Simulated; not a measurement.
Run report: PtTe, geometry relaxation (part 1 of 3)

System: PtTe (R-3m, 4 atoms in the cell).
Method: DFT r2SCAN, scalar-relativistic, plane waves, PAW, spin-polarised.

The structure derives from an entry of the Crystallography Open Database. It belongs to a series of runs on one base structure; here: volume × 0.980.

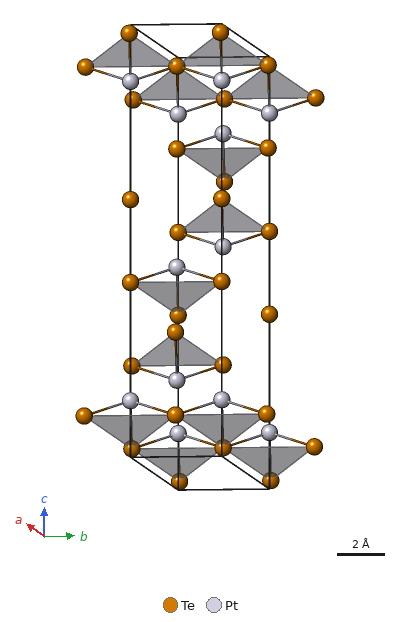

Figure 1. The input geometry (polyhedral view of the cell 3 times as large as that of the calculation, set on its symmetry axes, seen at an oblique angle; polyhedra are completed across the faces of the cell). An atom can appear more than once, as a periodic image.

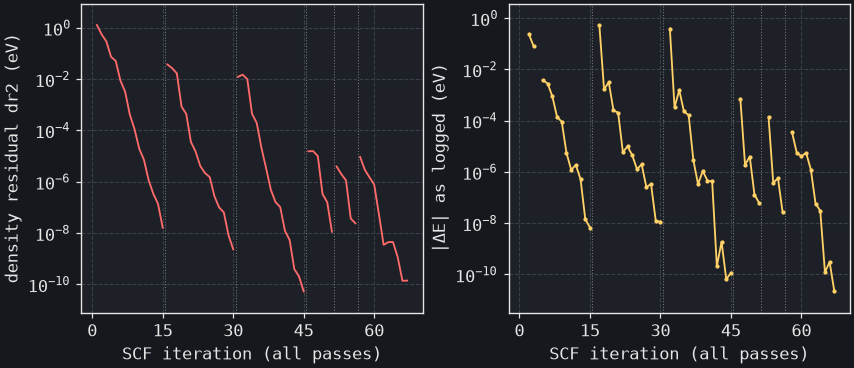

Figure 2. Convergence of the self-consistent field: density residual dr2 and size of the energy change against the SCF iteration. The dotted lines part the SCF passes of the relaxation: geometry steps, rejected trials and re-solves on a re-selected basis. The 6 passes take 5 to 15 iterations each, 67 in all.

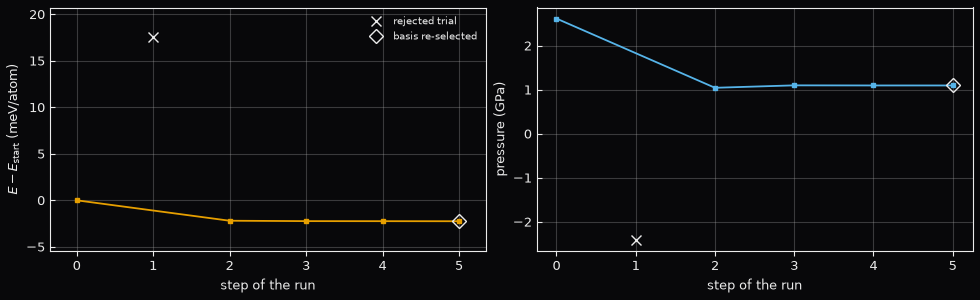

Figure 3. Progress of the relaxation, step by step (the first geometry is step 0 here and step 1 in the log).

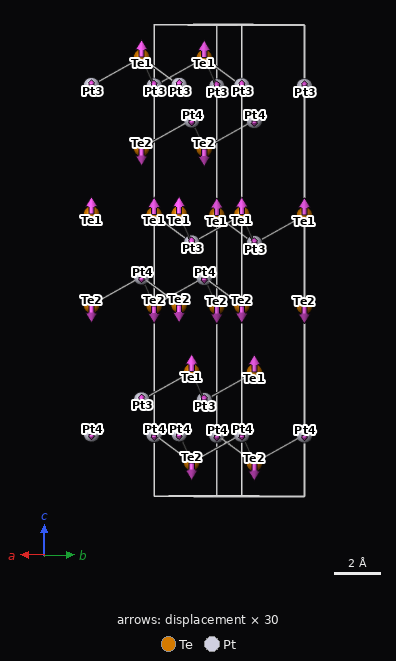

Figure 4. The starting structure with the displacements (without the part carried along by the change of the cell) as pink arrows, magnified 30 times (ball-and-stick view of the cell 3 times as large as that of the calculation, set on its symmetry axes, repeated 2 × 1 × 1, seen at an oblique angle). The energy falls by 2.2 meV per atom in 4 geometry steps. Largest force component: 0.26 eV/Å at the start, 0.0075 eV/Å at the end. The pressure goes from 2.62 to 1.10 GPa. The line search rejected the trial step at point 1 (counted from 0) and went back. The largest moves relative to the cell, 0.027 Å, are those of Te1 and Te2. Largest moves by element: Te 0.027 Å, Pt 0.009 Å. The drawn cell changes at constant volume: a = b 3.945 → 3.963 Å (+0.4 %), c 20.599 → 20.419 Å (−0.9 %). Distances before and after: Te1–Pt3 2.589 → 2.601 Å. The space group stays R-3m (No. 166). A last SCF at the same geometry on a re-selected plane-wave basis shifts the energy by next to nothing (0.0 meV per atom). (Atoms are counted from 1 in the order of the input.)

The input and output of the run follow.

Input file
```yaml
crystal:
  lattice:
    - [1.972734232, 1.1389586399, 6.8664493122]
    - [-1.972734232, 1.1389586399, 6.8664493122]
    - [0.0, -2.2779172798, 6.8664493122]
  atoms:
    - { symbol: Te, position: [0.5957823496, 0.5957823496, 0.5957823496] }
    - { symbol: Te, position: [0.4042176504, 0.4042176504, 0.4042176504] }
    - { symbol: Pt, position: [0.8693599822, 0.8693599822, 0.8693599822], spin: 0.05 }
    - { symbol: Pt, position: [0.1306400178, 0.1306400178, 0.1306400178], spin: 0.05 }
basis:
  ecutwfc: 500
  ecutrho_ratio: 4
kpoints:
  mp_grid: { grid: [10, 10, 10] }
hamiltonian:
  xc: r2scan
scf:
  occupations: { method: gaussian, width: 0.05 }
output:
  forces: true
  stress: true
  eigenvalues: true
  populations: true
magnetization:
  spin_polarized: true
relax:
  f_tol: 0.01
  max_steps: 40
  cell: { stress_tol: 0.1, fix: [volume] }
```

Launch command:
```bash
dft run input.yaml --threads 4 --pin off --max-ram 7168MiB --backend cpu --events-out ev --progress --plain --runs-dir out
```

Output
```
basis.fft_grid_basis auto: the FFT boxes are laid along the combinations [[1, 0, -1], [0, 1, -1], [0, 0, 1]] of the cell's own vectors, 3.945, 3.945 and 7.234 Å long. The dense box has 30×30×54 points. Along the cell's own vectors, as sized, it would have 54×54×54, 3.24 times as many. Of the 12 symmetry operations that the crystal satisfies within crystal.symmetry.tolerance (time reversal apart; of a slab, those that keep its plane) the dense box along the cell's own vectors carries 12, and the one as laid loses 8 of those. basis.fft_grid_basis: typed keeps the cell's own vectors: state it where this run's energies or levels are differenced outside the engine with another run's, or held beside a run that keeps those vectors.
Engine: dft, aarch64-unknown-linux-gnu
Pseudopotentials: kind: paw
Pseudopotential: Te, paw, valence charge 16, recommended cutoff 500 eV (meta_gga), Te.paw
Pseudopotential: Pt, paw, valence charge 18, recommended cutoff 500 eV (meta_gga), Pt.paw
Functional definition: r2SCAN
  parameter k0 = 0.174
  parameter k1 = 0.065
  parameter a1 = 4.9479
  exchange = r2scan_x(k0 = k0, k1 = k1, a1 = a1)
  correlation = r2scan_c
Crystal: 4 atoms, lattice volume = 92.568 Å³
Basis set: ecut = 500 eV, 2341 PW (Γ), FFT grids on a1−a3, a2−a3, a3, exchange–correlation on 120×120×216 points (64 copies of the dense FFT grid, shifted against one another)
Bands: 41, of which v1, the nominal top of the filled ones, is band 34 counted from 1 (33 counted from 0)
Symmetry: 12 space group operations
Space group: R-3m (ITA 166), of the structure as read, at distance tolerance 4.5e-5 Å
Magnetic group: BNS 166.97 (UNI 1327), of the structure as read, at distance tolerance 4.5e-5 Å
k-points: 116 of 1000
Non-local potential: Te, projectors of the file, l = 0: 2, l = 1: 2, l = 2: 2, l = 3: 2
Non-local potential: Pt, projectors of the file, l = 0: 3, l = 1: 2, l = 2: 2, l = 3: 1
PAW form: soft (Blöchl's): semilocal exchange-correlation on the pseudo side does not see the compensation charge
PAW frozen core: Te, regenerated for the run's functional (the file was generated under x = pbe(κ = 0.804, μ = 0.2195149727645171), c = pbe(β = 0.06672455060314922))
PAW frozen core: Pt, regenerated for the run's functional (the file was generated under x = pbe(κ = 0.804, μ = 0.2195149727645171), c = pbe(β = 0.06672455060314922))
PAW one-centre angular grid: Te, 590 points (default); XC on 160 Gauss nodes
PAW one-centre angular grid: Pt, 590 points (default); XC on 160 Gauss nodes
Initial density: superposition of atomic densities (chi_scale 0.1, normalization cell)
Starting moments: Σ|m| = 0.1 μB on 2 of 4 sites
Initial wavefunctions: pseudopotential atomic-orbital guess
Functional: x = r2scan, c = r2scan; τ floored in thin density (d = 2e-4 eV/Å³)
iter 1 solved again at ethr=1.57e-3 eV; its pass at ethr=3.10e-3 eV (dr2=1.07e0 eV) is discarded
SCF iter   1: F=—  HF=-39064.838621 eV  |F-HF|=—  |Δ(HF+E_count)|=         —  Δρ=2.37e-2 (↑2.37e-2 ↓2.29e-2)  dr2=1.29e0  dr2_τ=1.64e-2  dr2_m=7.49e-4  M=0.027 μB ∫|m|=0.035 μB  β_m=0.41  ethr=1.57e-3  ⟨swp⟩=2.0  Hψ=53583  notcnv=0
Mixer restart at iter 1: flushing history
preconditioner: auto → Kerker (q_TF=auto, 2.592 Å⁻¹)  [metal: Δε(μ)=0.009 eV  Ē_g=9.221 eV  σ=0.050 eV  W_gap=0.10  n_scr=28 (ndim 8)  ℏωp=21.8 eV  f_vac=0.015  D(μ)=2.16/eV (n_scr^D=16)]
spin=Collinear: Kerker preconditioning applied to the charge; magnetization (m = ρ↑ − ρ↓) channel mixes plain (no charge-response kernel on spin).
SCF iter   2: F=—  HF=-39064.597787 eV  |F-HF|=—  |Δ(HF+E_count)|=   2.41e-1  Δρ=1.55e-2 (↑1.55e-2 ↓1.51e-2)  dr2=5.56e-1  dr2_τ=1.29e-2  dr2_m=3.59e-4  M=0.018 μB ∫|m|=0.026 μB  β_m=0.39  ethr=1.57e-3  ⟨swp⟩=2.0  Hψ=14319  notcnv=0  κ⁻¹=1.0e0(r=1)
SCF iter   3: F=—  HF=-39064.679784 eV  |F-HF|=—  |Δ(HF+E_count)|=   8.20e-2  Δρ=1.01e-2 (↑1.01e-2 ↓9.96e-3)  dr2=2.98e-1  dr2_τ=2.85e-3  dr2_m=1.18e-4  M=0.011 μB ∫|m|=0.019 μB  β_m=0.30  ethr=8.18e-4  ⟨swp⟩=2.0  Hψ=11408  notcnv=0  defer=105  κ⁻¹=1.0e-1(r=2)
SCF iter   4: F=—  HF=-39064.740540 eV  |F-HF|=—  |Δ(HF+E_count)|=         —  Δρ=2.45e-3 (↑2.45e-3 ↓2.43e-3)  dr2=7.46e-2  dr2_τ=2.18e-4  dr2_m=7.36e-6  M=-0.002 μB ∫|m|=0.004 μB  β_m=0.39  ethr=4.38e-4  ⟨swp⟩=2.2  Hψ=14150  notcnv=0  defer=166
Mixer restart at iter 4: flushing history
SCF iter   5: F=—  HF=-39064.736752 eV  |F-HF|=—  |Δ(HF+E_count)|=   3.79e-3  Δρ=1.90e-3 (↑1.90e-3 ↓1.88e-3)  dr2=5.14e-2  dr2_τ=6.95e-5  dr2_m=3.58e-6  M=-0.001 μB ∫|m|=0.003 μB  β_m=0.33  ethr=1.10e-4  ⟨swp⟩=1.0  Hψ=10528  notcnv=0  defer=168  κ⁻¹=1.0e0(r=1)
SCF iter   6: F=—  HF=-39064.733928 eV  |F-HF|=—  |Δ(HF+E_count)|=   2.82e-3  Δρ=1.02e-3 (↑1.02e-3 ↓1.02e-3)  dr2=8.79e-3  dr2_τ=2.73e-5  dr2_m=5.75e-7  M=0.000 μB ∫|m|=0.001 μB  β_m=0.37  ethr=7.56e-5  ⟨swp⟩=2.0  Hψ=11462  notcnv=0  defer=497  κ⁻¹=9.5e-3(r=2)
SCF iter   7: F=—  HF=-39064.734811 eV  |F-HF|=—  |Δ(HF+E_count)|=   8.84e-4  Δρ=7.35e-4 (↑7.24e-4 ↓7.35e-4)  dr2=3.25e-3  dr2_τ=8.98e-6  dr2_m=7.29e-7  M=0.000 μB ∫|m|=0.001 μB  β_m=0.47  ethr=1.29e-5  ⟨swp⟩=1.1  Hψ=9733  notcnv=0  defer=497  κ⁻¹=7.2e-3(r=3)
SCF iter   8: F=—  HF=-39064.734671 eV  |F-HF|=—  |Δ(HF+E_count)|=   1.41e-4  Δρ=2.83e-4 (↑2.83e-4 ↓2.80e-4)  dr2=4.14e-4  dr2_τ=1.37e-6  dr2_m=6.56e-8  M=0.000 μB ∫|m|=0.000 μB  β_m=0.32  ethr=4.78e-6  ⟨swp⟩=2.0  Hψ=16763  notcnv=0  defer=521  κ⁻¹=2.6e-4(r=4)
SCF iter   9: F=—  HF=-39064.734762 eV  |F-HF|=—  |Δ(HF+E_count)|=   9.11e-5  Δρ=1.18e-4 (↑1.18e-4 ↓1.18e-4)  dr2=1.12e-4  dr2_τ=1.72e-6  dr2_m=1.22e-9  M=0.000 μB ∫|m|=0.000 μB  β_m=0.30  ethr=6.08e-7  ⟨swp⟩=2.2  Hψ=14116  notcnv=0  defer=540  κ⁻¹=1.2e-4(r=5)
SCF iter  10: F=—  HF=-39064.734767 eV  |F-HF|=—  |Δ(HF+E_count)|=   5.59e-6  Δρ=9.24e-5 (↑9.15e-5 ↓9.24e-5)  dr2=1.95e-5  dr2_τ=4.44e-7  dr2_m=7.01e-9  M=0.000 μB ∫|m|=0.000 μB  β_m=0.55  ethr=1.64e-7  ⟨swp⟩=2.0  Hψ=12994  notcnv=0  defer=560  κ⁻¹=7.4e-5(r=6)
SCF iter  11: F=—  HF=-39064.734766 eV  |F-HF|=—  |Δ(HF+E_count)|=   1.22e-6  Δρ=5.29e-5 (↑5.24e-5 ↓5.29e-5)  dr2=7.24e-6  dr2_τ=1.48e-7  dr2_m=4.27e-9  M=-0.000 μB ∫|m|=0.000 μB  β_m=0.56  ethr=2.87e-8  ⟨swp⟩=2.7  Hψ=16456  notcnv=0  defer=558  κ⁻¹=4.5e-5(r=7)
SCF iter  12: F=—  HF=-39064.734768 eV  |F-HF|=—  |Δ(HF+E_count)|=   1.87e-6  Δρ=1.98e-5 (↑1.98e-5 ↓1.95e-5)  dr2=1.16e-6  dr2_τ=7.65e-9  dr2_m=3.67e-10  M=-0.000 μB ∫|m|=0.000 μB  β_m=0.30  ethr=1.06e-8  ⟨swp⟩=2.0  Hψ=17356  notcnv=0  defer=558  κ⁻¹=1.9e-6(r=8)
SCF iter  13: F=—  HF=-39064.734767 eV  |F-HF|=—  |Δ(HF+E_count)|=   5.22e-7  Δρ=1.01e-5 (↑9.79e-6 ↓1.01e-5)  dr2=3.38e-7  dr2_τ=7.81e-9  dr2_m=1.82e-10  M=-0.000 μB ∫|m|=0.000 μB  β_m=0.38  ethr=1.71e-9  ⟨swp⟩=2.0  Hψ=15500  notcnv=0  defer=558  κ⁻¹=1.8e-7(r=8)
SCF iter  14: F=—  HF=-39064.734767 eV  |F-HF|=—  |Δ(HF+E_count)|=   1.46e-8  Δρ=5.98e-6 (↑5.68e-6 ↓5.98e-6)  dr2=1.37e-7  dr2_τ=3.38e-9  dr2_m=1.19e-10  M=0.000 μB ∫|m|=0.000 μB  β_m=0.53  ethr=4.97e-10  ⟨swp⟩=2.7  Hψ=16395  notcnv=0  defer=558  κ⁻¹=1.2e-6(r=8)
SCF iter  15: F=-39064.734767 eV  HF=-39064.734767 eV  |F-HF|=1.71e-8  |Δ(HF+E_count)|=   6.80e-9  Δρ=2.41e-6 (↑2.41e-6 ↓2.40e-6)  dr2=1.61e-8  dr2_τ=6.29e-10  dr2_m=2.70e-12  M=0.000 μB ∫|m|=0.000 μB  ethr=1.47e-10  ⟨swp⟩=9.7  Hψ=37476  notcnv=0
WARN: the starting moments were not kept: the SCF closed with an absolute magnetisation of 5.3e-6 μB, where they sum to 0.1 μB in size (2 sites). That is at most 0.1 of that sum. Measured as dr2_m measures the in/out step, that magnetisation stands 1.7e-12 eV from none, at or under the dr2_threshold of 1.0e-7 eV: it is no larger than a step whose dr2_m would equal this threshold. The system may hold no moment; this SCF shows only that its start led to no more than that. To try another start: raise the starting moments (crystal.atoms[].spin, magnetization.per_species, magnetization.initial_magnetization, or on a non-collinear deck that types none of these the spinor_matrix: blocks that start its atoms; where the total moment is fixed, keep their sum and leave initial_magnetization as it is; typed ones take the place of any that the run laid by itself, positive ones on a crystal's lanthanoids without a Hubbard term where scf.initial_density.shell_occupations: [] is typed) or, if the notice of its spin-set hold's release reads "site moments contracting" or "site moments show no strong build", lengthen the hold (scf.mixing.spin_hold: { on: { confirm: 4 } }). Each may lead to a state that holds a moment. A second SCF, from the converged charge density, with the starting moments and any scf.initial_density.shell_occupations laid on it anew, would have followed, and was not run: the deck does not ask for one (magnetization.retry_lost_moments is false, the default). To let it run, set magnetization.retry_lost_moments: true and run the deck again, where that key's refused combinations let it; where memory then withholds it, that run's warning says so.
SCF 1 converged in 15 iterations: F = -39064.734767 eV  dr2 = 1.61e-8
  greatest PAW one-centre occupation: 1.000 electrons in one spin orbital (limit 2), on the Pt atom at site 3 (counted from 0), in its partial waves of l = 0
relax step   1: F+E_penalty+E_count = -39064.73476735 eV  Δ(F+E_penalty+E_count) = +0.000e0 eV  max|allowed force component| = 2.585e-1 eV/Å  Δτ_max = 0.0000 Å  P = +2.616 GPa  Ω = 92.568 Å³  fix = [volume]  reactions: volume +2.616 GPa  (15 SCF iters, dr2 threshold 1.00e-7 eV, accepted)
Basis set: ecut = 500 eV, 2335 PW (Γ), FFT grids on a1−a3, a2−a3, a3, exchange–correlation on 120×120×216 points (64 copies of the dense FFT grid, shifted against one another)
Initial density: handed on by an earlier stage of this run
Starting moments: Σ|m| = 0.1 μB on 2 of 4 sites; this step starts from the density that it was given
Initial wavefunctions: those handed on with the density
iter 1 solved again at ethr=4.33e-5 eV; its pass at ethr=3.10e-3 eV (dr2=2.95e-2 eV) is discarded
```

Time and hardware: the r2SCAN fixed-volume relaxation behind this (4 atoms in its input) took 3.5 min of wall time on 4 threads of Arm Neoverse V2, with a peak memory of 1.2 GiB. The host was shared, and the program was a development build.
